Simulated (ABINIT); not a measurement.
# Neighbours in NaH, shell by shell

NaH, cubic, space group Fm3̄m (No. 225); a = 4.847 Å. This is the relaxed structure, by PBE in ABINIT.

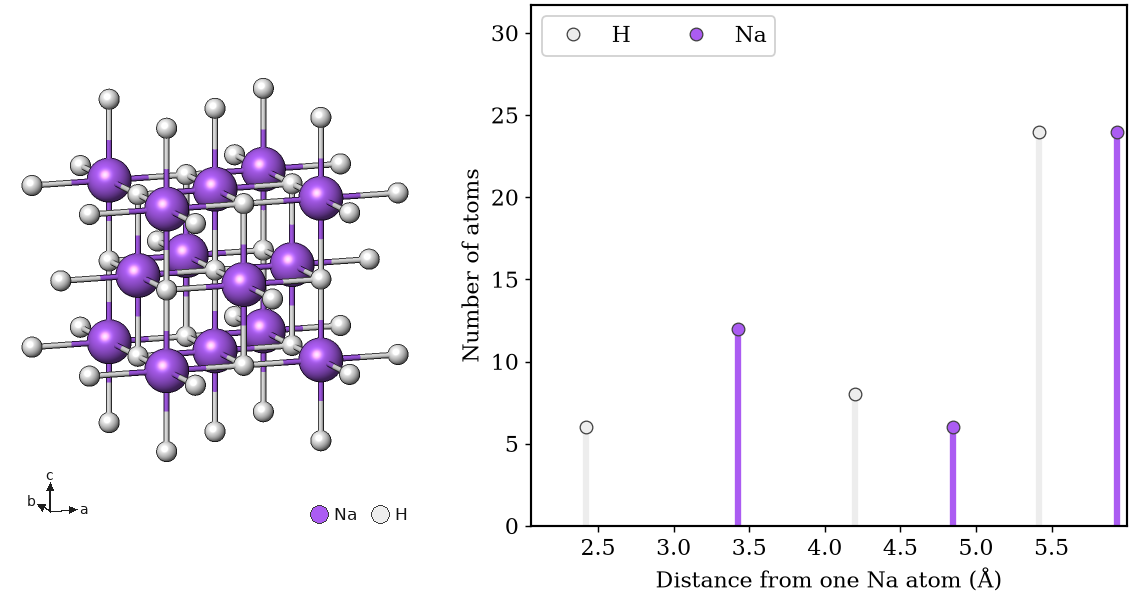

Counting outward from one Na, the atoms come in shells: 6 H at 2.42 Å, 12 Na at 3.43 Å, 8 H at 4.20 Å and 6 Na at 4.85 Å. These are the distances at which a pair distribution function of the crystal peaks. The nearest other Na atoms lie 3.43 Å away, 1.41 times as far as the first shell.

| distance (Å) | element | atoms |
| --- | --- | --- |
| 2.423 | H | 6 |
| 3.427 | Na | 12 |
| 4.197 | H | 8 |
| 4.847 | Na | 6 |
| 5.419 | H | 24 |
| 5.936 | Na | 24 |

Cost of the run (ABINIT, relax cell and atoms, PBE, NaH, 2 atoms, k-mesh 6×6×6, cutoff 544.2 eV): 5 s of wall time on 8 MPI ranks of Arm Neoverse V1, shared host.
